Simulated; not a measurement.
**Geometry relaxation of Co4BO5 (part 1 of 3)**

System: Co4BO5 (slab, 10 atoms in the cell).
Method: DFT PBEsol, scalar-relativistic, plane waves, PAW, spin-polarised.

The structure derives from an entry of the Crystallography Open Database. The input holds or restrains some coordinates. Forces given for the steps count only the free coordinates. It belongs to a series of runs on one base structure; here: B put at a bridge Co-Co site. Figures and captions count atoms from 1; the log counts them from 0 in places.

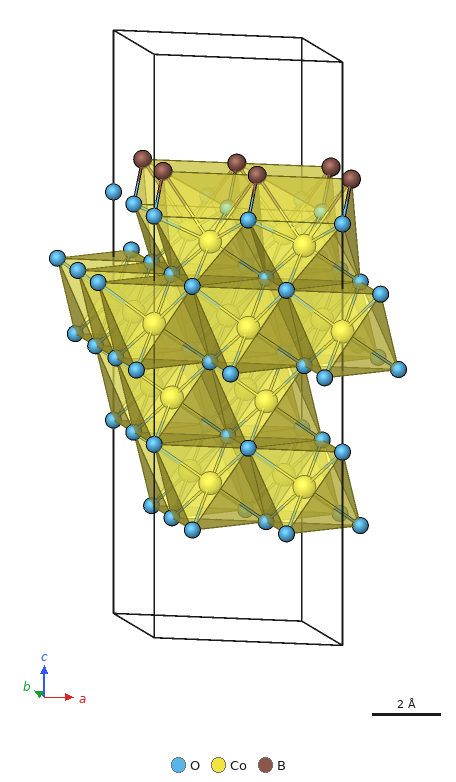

*The structure as given in the input (polyhedral view of the 2 × 2 repeat of the cell, with the vacuum cut short, seen slightly off an axis; polyhedra are completed across the faces of the cell). An atom can appear more than once, as a periodic image.*

### Input file
```yaml
crystal:
  lattice:
    - [2.9464519439, 0.0, 0.0]
    - [-1.4732259719, 2.5517022344, 0.0]
    - [0.0, 0.0, 28.6230717522]
  atoms:
    - { symbol: O, position: [0.3333333333, 0.6666666667, 0.2969632355], spin: 0.12 }
    - { symbol: Co, position: [0.6666666667, 0.3333333333, 0.3389882139], spin: 0.14 }
    - { symbol: O, position: [0.0, 0.0, 0.3810131922], spin: 0.13 }
    - { symbol: Co, position: [0.3333333333, 0.6666666667, 0.4230381705], spin: 2.58 }
    - { symbol: O, position: [0.6666666667, 0.3333333333, 0.4659583731], spin: 0.33 }
    - { symbol: Co, position: [0.0, 0.0, 0.5072459003], spin: 2.56 }
    - { symbol: O, position: [0.3333333333, 0.6666666667, 0.5520092979], spin: 0.11 }
    - { symbol: Co, position: [0.6666666667, 0.3333333333, 0.591712584], spin: 0.22 }
    - { symbol: O, position: [0.0, 0.0, 0.6199596611] }
    - { symbol: B, position: [0.1666666667, 0.3333333333, 0.6632813566], spin: 1.0 }
basis:
  ecutwfc: 420
kpoints:
  mp_grid: { grid: [12, 12, 1] }
hamiltonian:
  xc: pbesol
scf:
  occupations: { method: gaussian, width: 0.1 }
output:
  forces: true
  eigenvalues: true
  populations: true
  write_density: true
  write_potential: true
  elf: true
  volumetric_format: npy
magnetization:
  spin_polarized: true
relax:
  adjacent_minimum: "off"
  f_tol: 0.03
  max_steps: 70
  constraints: [{ sites: [0, 1, 2, 3] }]
efield:
  axis: 3
  dipole_correction: true
  ramp_width: 0.04
```

Hardware: 2 threads of AMD EPYC (Zen 5), 32 GiB of memory available, shared host.

Launched with:
```bash
dft run input.yaml --threads 2 --pin off --max-ram 5120MiB --backend cpu --events-out ev --progress --plain --runs-dir out
```

### Output
```
Engine: dft, x86_64-unknown-linux-gnu
Pseudopotentials: kind: paw
Pseudopotential: O, paw, valence charge 6, recommended cutoff 420 eV (normal), O.paw
Pseudopotential: Co, paw, valence charge 17, recommended cutoff 420 eV (normal), Co.paw
Pseudopotential: B, paw, valence charge 3, recommended cutoff 420 eV (normal), B.paw
Functional definition: PBEsol
  exchange = pbesol_x
  correlation = pbesol_c
Crystal: 10 atoms, lattice volume = 215.202 Å³
Basis set: ecut = 420 eV, 4127 PW (Γ), exchange–correlation on 40×40×384 points (8 copies of the dense FFT grid, shifted against one another)
Bands: 65, of which v1, the nominal top of the filled ones, is band 51 counted from 1 (50 counted from 0)
Symmetry: 2 space group operations
k-points: 43 of 144 (time reversal used)
Non-local potential: O, projectors of the file, l = 0: 2, l = 1: 2, l = 2: 1
Non-local potential: Co, projectors of the file, l = 0: 3, l = 1: 2, l = 2: 3, l = 3: 1
Non-local potential: B, projectors of the file, l = 0: 2, l = 1: 2, l = 2: 1
PAW form: soft (Blöchl's): semilocal exchange-correlation on the pseudo side does not see the compensation charge
PAW frozen core: O, regenerated for the run's functional, and the local potential with it (the file was generated under x = pbe(κ = 0.804, μ = 0.2195149727645171), c = pbe(β = 0.06672455060314922))
PAW frozen core: Co, regenerated for the run's functional, and the local potential with it (the file was generated under x = pbe(κ = 0.804, μ = 0.2195149727645171), c = pbe(β = 0.06672455060314922))
PAW frozen core: B, regenerated for the run's functional, and the local potential with it (the file was generated under x = pbe(κ = 0.804, μ = 0.2195149727645171), c = pbe(β = 0.06672455060314922))
PAW one-centre angular grid: O, 110 points (default); XC on 64 Gauss nodes
PAW one-centre angular grid: Co, 590 points (default); XC on 64 Gauss nodes
PAW one-centre angular grid: B, 110 points (default); XC on 64 Gauss nodes
Initial density: superposition of atomic densities (neutral atoms: chi_scale 0, normalization atom)
Starting moments: Σ|m| = 7.19 μB on 9 of 10 sites
Initial wavefunctions: pseudopotential atomic-orbital guess
Functional: x = pbesol(κ = 0.804, μ = 0.12345679012345678), c = pbesol(β = 0.046)
SCF iter   1: F=—  HF=-23306.274324 eV  |F-HF|=—  |Δ(HF+E_count)|=         —  Δρ=3.73e-2 (↑3.42e-2 ↓3.73e-2)  dr2=8.60e0  dr2_m=3.83e-1  M=5.873 μB ∫|m|=5.939 μB  β_m=1.00  ethr=3.10e-3  p=0.000 e·Å  D=3.92e-6 V/Å  ΔV_dip=-0.00 eV  dr2_dipole=8.87e-1  V_vac-E_F(+/−)=5.66/5.66 eV  ⟨swp⟩=7.6  Hψ=23779  notcnv=0  defer=131
Mixer restart at iter 1: flushing history
efield: sawtooth ramp at fractional position 0.9601 (placed from the atoms, in the widest stretch of the axis that holds none; the zero of the levels goes with the place), width 0.0400; the density the first Hamiltonian is built on has a dipole p = 0.000 e·Å; the dipole correction subtracts the counter field D = 3.92e-6 V/Å, which shifts the + side's vacuum level by -0.00 eV against the − side's; the planar-averaged density in the ramp window peaks in size at 1.0e-5 e/Å³
preconditioner: auto → LDOS  [metal: Δε(μ)=0.003 eV  Ē_g=10.048 eV  σ=0.100 eV  W_gap=0.01  n_scr=20 (ndim 8)  ℏωp=21.0 eV  f_vac=0.547  D(μ)=13.07/eV (n_scr^D=156)]
spin=Collinear: LDOS preconditioning applied to the charge; magnetization (m = ρ↑ − ρ↓) channel mixes plain (no charge-response kernel on spin).
SCF iter   2: F=—  HF=-23312.595794 eV  |F-HF|=—  |Δ(HF+E_count)|=    6.32e0  Δρ=2.60e-2 (↑2.60e-2 ↓2.54e-2)  dr2=4.72e0  dr2_m=1.08e-2  M=5.698 μB ∫|m|=5.769 μB  β_m=0.44  ethr=3.10e-3  p=0.009 e·Å  D=7.48e-3 V/Å  ΔV_dip=-0.21 eV  dr2_dipole=2.64e-1  V_vac-E_F(+/−)=5.67/5.88 eV  ⟨swp⟩=2.3  Hψ=9119  notcnv=0  defer=463
density mixer auto → msr1: a metal under ldos (density of states about μ 3.15 of a free-electron gas's, 20 screened modes)
SCF iter   3: F=—  HF=-23317.620588 eV  |F-HF|=—  |Δ(HF+E_count)|=    5.02e0  Δρ=1.67e-2 (↑1.67e-2 ↓1.15e-2)  dr2=1.00e0  dr2_m=1.24e-1  M=5.530 μB ∫|m|=5.806 μB  β_m=0.69  ethr=3.10e-3  p=0.043 e·Å  D=3.63e-2 V/Å  ΔV_dip=-1.04 eV  dr2_dipole=7.24e-4  V_vac-E_F(+/−)=5.75/6.79 eV  ⟨swp⟩=2.3  Hψ=9026  notcnv=0  defer=458
SCF iter   4: F=—  HF=-23318.209843 eV  |F-HF|=—  |Δ(HF+E_count)|=   5.89e-1  Δρ=5.60e-3 (↑5.60e-3 ↓4.75e-3)  dr2=2.83e-1  dr2_m=2.10e-2  M=5.489 μB ∫|m|=5.659 μB  β_m=0.75  ethr=9.92e-4  p=0.087 e·Å  D=7.35e-2 V/Å  ΔV_dip=-2.10 eV  dr2_dipole=7.70e-2  V_vac-E_F(+/−)=5.78/7.88 eV  ⟨swp⟩=2.4  Hψ=7739  notcnv=0  defer=509
SCF iter   5: F=—  HF=-23318.658568 eV  |F-HF|=—  |Δ(HF+E_count)|=         —  Δρ=3.36e-2 (↑3.14e-2 ↓3.36e-2)  dr2=9.28e-1  dr2_m=2.06e0  M=5.000 μB ∫|m|=6.706 μB  β_m=1.00  ethr=2.80e-4  p=0.086 e·Å  D=7.25e-2 V/Å  ΔV_dip=-2.07 eV  dr2_dipole=3.86e-1  V_vac-E_F(+/−)=6.05/8.12 eV  ⟨swp⟩=2.0  Hψ=7949  notcnv=0  defer=509  κ⁻¹=2.1e-3(r=3)
SCF iter   6: F=—  HF=-23318.603148 eV  |F-HF|=—  |Δ(HF+E_count)|=   5.54e-2  Δρ=1.95e-2 (↑1.85e-2 ↓1.95e-2)  dr2=4.27e0  dr2_m=1.16e-1  M=5.000 μB ∫|m|=6.969 μB  β_m=0.75  ethr=4.95e-5  p=0.088 e·Å  D=7.39e-2 V/Å  ΔV_dip=-2.11 eV  dr2_dipole=1.28e0  V_vac-E_F(+/−)=5.68/7.80 eV  ⟨swp⟩=3.3  Hψ=13195  notcnv=0  defer=515
SCF iter   7: F=—  HF=-23318.350595 eV  |F-HF|=—  |Δ(HF+E_count)|=   2.53e-1  Δρ=6.05e-3 (↑6.05e-3 ↓5.29e-3)  dr2=8.41e-1  dr2_m=2.23e-2  M=5.000 μB ∫|m|=6.834 μB  β_m=0.80  ethr=4.95e-5  p=0.085 e·Å  D=7.17e-2 V/Å  ΔV_dip=-2.05 eV  dr2_dipole=3.30e-1  V_vac-E_F(+/−)=5.96/8.01 eV  ⟨swp⟩=3.1  Hψ=13091  notcnv=0  defer=542
SCF iter   8: F=—  HF=-23318.354721 eV  |F-HF|=—  |Δ(HF+E_count)|=   4.13e-3  Δρ=5.59e-3 (↑5.59e-3 ↓5.14e-3)  dr2=9.54e-2  dr2_m=2.30e-2  M=5.000 μB ∫|m|=6.645 μB  β_m=0.77  ethr=4.95e-5  p=0.069 e·Å  D=5.79e-2 V/Å  ΔV_dip=-1.66 eV  dr2_dipole=1.58e-3  V_vac-E_F(+/−)=6.12/7.77 eV  ⟨swp⟩=2.4  Hψ=10901  notcnv=0  defer=544
SCF iter   9: F=—  HF=-23318.341010 eV  |F-HF|=—  |Δ(HF+E_count)|=   1.37e-2  Δρ=3.31e-3 (↑1.32e-3 ↓3.31e-3)  dr2=2.37e-2  dr2_m=4.78e-3  M=5.000 μB ∫|m|=6.628 μB  β_m=0.79  ethr=4.95e-5  p=0.077 e·Å  D=6.45e-2 V/Å  ΔV_dip=-1.84 eV  dr2_dipole=2.69e-3  V_vac-E_F(+/−)=6.12/7.96 eV  ⟨swp⟩=2.9  Hψ=12061  notcnv=0  defer=537
SCF iter  10: F=—  HF=-23318.337825 eV  |F-HF|=—  |Δ(HF+E_count)|=   3.18e-3  Δρ=9.72e-4 (↑9.72e-4 ↓9.08e-4)  dr2=3.71e-3  dr2_m=2.59e-4  M=5.000 μB ∫|m|=6.597 μB  β_m=0.68  ethr=2.34e-5  p=0.073 e·Å  D=6.11e-2 V/Å  ΔV_dip=-1.75 eV  dr2_dipole=7.80e-5  V_vac-E_F(+/−)=6.12/7.87 eV  ⟨swp⟩=2.7  Hψ=11455  notcnv=0  defer=542
SCF iter  11: F=—  HF=-23318.337044 eV  |F-HF|=—  |Δ(HF+E_count)|=   7.81e-4  Δρ=2.75e-4 (↑1.95e-4 ↓2.75e-4)  dr2=3.60e-4  dr2_m=6.71e-5  M=5.000 μB ∫|m|=6.586 μB  β_m=0.69  ethr=3.67e-6  p=0.073 e·Å  D=6.15e-2 V/Å  ΔV_dip=-1.76 eV  dr2_dipole=6.12e-5  V_vac-E_F(+/−)=6.12/7.88 eV  ⟨swp⟩=2.8  Hψ=10908  notcnv=0  defer=542
SCF iter  12: F=—  HF=-23318.337095 eV  |F-HF|=—  |Δ(HF+E_count)|=   5.14e-5  Δρ=1.11e-4 (↑6.12e-5 ↓1.11e-4)  dr2=3.43e-5  dr2_m=1.25e-5  M=5.000 μB ∫|m|=6.590 μB  β_m=0.81  ethr=3.57e-7  p=0.073 e·Å  D=6.15e-2 V/Å  ΔV_dip=-1.76 eV  dr2_dipole=1.08e-5  V_vac-E_F(+/−)=6.12/7.88 eV  ⟨swp⟩=2.2  Hψ=8584  notcnv=0  defer=542
SCF iter  13: F=—  HF=-23318.337113 eV  |F-HF|=—  |Δ(HF+E_count)|=   1.79e-5  Δρ=4.90e-5 (↑2.26e-5 ↓4.90e-5)  dr2=3.34e-6  dr2_m=1.64e-6  M=5.000 μB ∫|m|=6.589 μB  β_m=0.86  ethr=3.39e-8  p=0.073 e·Å  D=6.15e-2 V/Å  ΔV_dip=-1.76 eV  dr2_dipole=5.47e-7  V_vac-E_F(+/−)=6.12/7.88 eV  ⟨swp⟩=2.1  Hψ=8849  notcnv=0  defer=542
SCF iter  14: F=-23318.337105 eV  HF=-23318.337114 eV  |F-HF|=8.67e-6  |Δ(HF+E_count)|=   8.25e-7  Δρ=6.14e-5 (↑1.01e-5 ↓6.14e-5)  dr2=9.80e-6  dr2_m=1.80e-6  M=5.000 μB ∫|m|=6.589 μB  ethr=3.30e-9  p=0.073 e·Å  D=6.14e-2 V/Å  ΔV_dip=-1.76 eV  dr2_dipole=2.14e-7  V_vac-E_F(+/−)=6.12/7.88 eV  ⟨swp⟩=23.1  Hψ=60928  notcnv=0
SCF 1 converged in 14 iterations: F = -23318.337105 eV  dr2 = 9.80e-6
  greatest PAW one-centre occupation: 1.004 electrons in one spin orbital (limit 2), on the Co atom at site 5 (counted from 0), in its partial waves of l = 1
relax step   1: F+E_penalty+E_count = -23318.33710549 eV  Δ(F+E_penalty+E_count) = +0.000e0 eV  max|allowed force component| = 2.918e0 eV/Å  Δτ_max = 0.0000 Å  (14 SCF iters, dr2 threshold 2.25e-5 eV, accepted)
Initial density: handed on by an earlier stage of this run
Starting moments: Σ|m| = 7.19 μB on 9 of 10 sites; this step starts from the density that it was given
Initial wavefunctions: those handed on with the density
iter 1 solved again at ethr=6.77e-5 eV; its pass at ethr=3.10e-3 eV (dr2=6.84e-2 eV) is discarded
SCF iter   1: F=—  HF=-23318.620490 eV  |F-HF|=—  |Δ(HF+E_count)|=         —  Δρ=4.79e-3 (↑4.68e-3 ↓4.79e-3)  dr2=7.36e-2  dr2_m=1.72e-2  M=5.000 μB ∫|m|=6.699 μB  β_m=1.00  ethr=6.77e-5  p=0.073 e·Å  D=6.14e-2 V/Å  ΔV_dip=-1.76 eV  dr2_dipole=3.81e-3  V_vac-E_F(+/−)=6.14/7.89 eV  ⟨swp⟩=2.0  Hψ=21324  notcnv=0  defer=507
efield: sawtooth ramp at fractional position 0.9601 (handed on by an earlier solve), width 0.0400; the density the first Hamiltonian is built on has a dipole p = 0.073 e·Å; the dipole correction subtracts the counter field D = 6.14e-2 V/Å, which shifts the + side's vacuum level by -1.76 eV against the − side's; the planar-averaged density in the ramp window peaks in size at 1.9e-5 e/Å³
preconditioner: auto → LDOS  [metal: Δε(μ)=0.005 eV  Ē_g=9.923 eV  σ=0.100 eV  W_gap=0.03  n_scr=20 (ndim 8)  ℏωp=21.0 eV  f_vac=0.547  D(μ)=11.13/eV (n_scr^D=128)]
spin=Collinear: LDOS preconditioning applied to the charge; magnetization (m = ρ↑ − ρ↓) channel mixes plain (no charge-response kernel on spin).
SCF iter   2: F=—  HF=-23318.644096 eV  |F-HF|=—  |Δ(HF+E_count)|=   2.36e-2  Δρ=2.45e-3 (↑2.41e-3 ↓2.45e-3)  dr2=3.05e-2  dr2_m=4.48e-4  M=5.000 μB ∫|m|=6.665 μB  β_m=0.37  ethr=6.77e-5  p=0.072 e·Å  D=6.06e-2 V/Å  ΔV_dip=-1.73 eV  dr2_dipole=1.50e-3  V_vac-E_F(+/−)=6.15/7.89 eV  ⟨swp⟩=2.0  Hψ=8516  notcnv=0  defer=524
density mixer auto → msr1: a metal under ldos (density of states about μ 2.93 of a free-electron gas's, 20 screened modes)
SCF iter   3: F=—  HF=-23318.652229 eV  |F-HF|=—  |Δ(HF+E_count)|=   8.13e-3  Δρ=1.63e-3 (↑1.59e-3 ↓1.63e-3)  dr2=5.66e-3  dr2_m=2.92e-3  M=5.000 μB ∫|m|=6.632 μB  β_m=0.68  ethr=3.02e-5  p=0.071 e·Å  D=5.97e-2 V/Å  ΔV_dip=-1.71 eV  dr2_dipole=4.39e-5  V_vac-E_F(+/−)=6.17/7.88 eV  ⟨swp⟩=2.0  Hψ=7447  notcnv=0  defer=526
SCF iter   4: F=—  HF=-23318.657065 eV  |F-HF|=—  |Δ(HF+E_count)|=   4.84e-3  Δρ=4.91e-4 (↑3.74e-4 ↓4.91e-4)  dr2=6.14e-4  dr2_m=3.11e-4  M=5.000 μB ∫|m|=6.602 μB  β_m=0.84  ethr=5.60e-6  p=0.070 e·Å  D=5.88e-2 V/Å  ΔV_dip=-1.68 eV  dr2_dipole=1.82e-4  V_vac-E_F(+/−)=6.19/7.88 eV  ⟨swp⟩=2.1  Hψ=7811  notcnv=0  defer=525
SCF iter   5: F=—  HF=-23318.657340 eV  |F-HF|=—  |Δ(HF+E_count)|=   2.75e-4  Δρ=2.21e-4 (↑1.11e-4 ↓2.21e-4)  dr2=1.44e-4  dr2_m=3.42e-5  M=5.000 μB ∫|m|=6.601 μB  β_m=0.76  ethr=6.08e-7  p=0.070 e·Å  D=5.86e-2 V/Å  ΔV_dip=-1.68 eV  dr2_dipole=2.57e-5  V_vac-E_F(+/−)=6.20/7.88 eV  ⟨swp⟩=2.6  Hψ=8479  notcnv=0  defer=524
SCF iter   6: F=—  HF=-23318.657381 eV  |F-HF|=—  |Δ(HF+E_count)|=   4.04e-5  Δρ=7.29e-5 (↑6.57e-5 ↓7.29e-5)  dr2=4.17e-6  dr2_m=9.05e-6  M=5.000 μB ∫|m|=6.597 μB  β_m=0.88  ethr=1.42e-7  p=0.069 e·Å  D=5.84e-2 V/Å  ΔV_dip=-1.67 eV  dr2_dipole=1.53e-6  V_vac-E_F(+/−)=6.21/7.88 eV  ⟨swp⟩=2.0  Hψ=7886  notcnv=0  defer=525
SCF iter   7: F=—  HF=-23318.657412 eV  |F-HF|=—  |Δ(HF+E_count)|=   3.11e-5  Δρ=1.00e-4 (↑3.85e-5 ↓1.00e-4)  dr2=7.49e-5  dr2_m=4.60e-6  M=5.000 μB ∫|m|=6.597 μB  β_m=0.94  ethr=4.13e-9  p=0.069 e·Å  D=5.83e-2 V/Å  ΔV_dip=-1.67 eV  dr2_dipole=1.72e-5  V_vac-E_F(+/−)=6.21/7.88 eV  ⟨swp⟩=22.0  Hψ=60548  notcnv=0
SCF iter   8: F=-23318.657365 eV  HF=-23318.657420 eV  |F-HF|=5.45e-5  |Δ(HF+E_count)|=   8.16e-6  Δρ=9.71e-5 (↑1.77e-5 ↓9.71e-5)  dr2=4.85e-5  dr2_m=3.55e-6  M=5.000 μB ∫|m|=6.592 μB  ethr=4.13e-9  p=0.069 e·Å  D=5.83e-2 V/Å  ΔV_dip=-1.67 eV  dr2_dipole=8.09e-6  V_vac-E_F(+/−)=6.21/7.88 eV  ⟨swp⟩=16.6  Hψ=52571  notcnv=0
the starting moments were not kept: 1 of 9 ended reversed and 7 kept their direction, counting a site from 0.1 μB. The largest reversed, site 7 (counted from 0, in the order of the report's site_moments_mub), started with +0.22 μB and closes at -6.8e-1 μB in its sphere.
SCF 2 converged in 8 iterations: F = -23318.657365 eV  dr2 = 4.85e-5
  Residual-converged pass: ⟨swp⟩=1.0  Hψ=5936  notcnv=0  max |occ|·‖R‖ = 7.1e-9 eV (tolerance 1.0e-8 eV)  dr2=4.85e-5  dr2_m=3.55e-6  dr2_onsite=6.06e-6  max |Δocc| = 9.7e-11
```

Timing: the PBEsol relaxation behind this (10 atoms in its input) needed 3.6 min (wall time) on 2 threads of AMD EPYC 9R45 (Zen 5). The machine was shared, so the time is rough. The program was a development build.
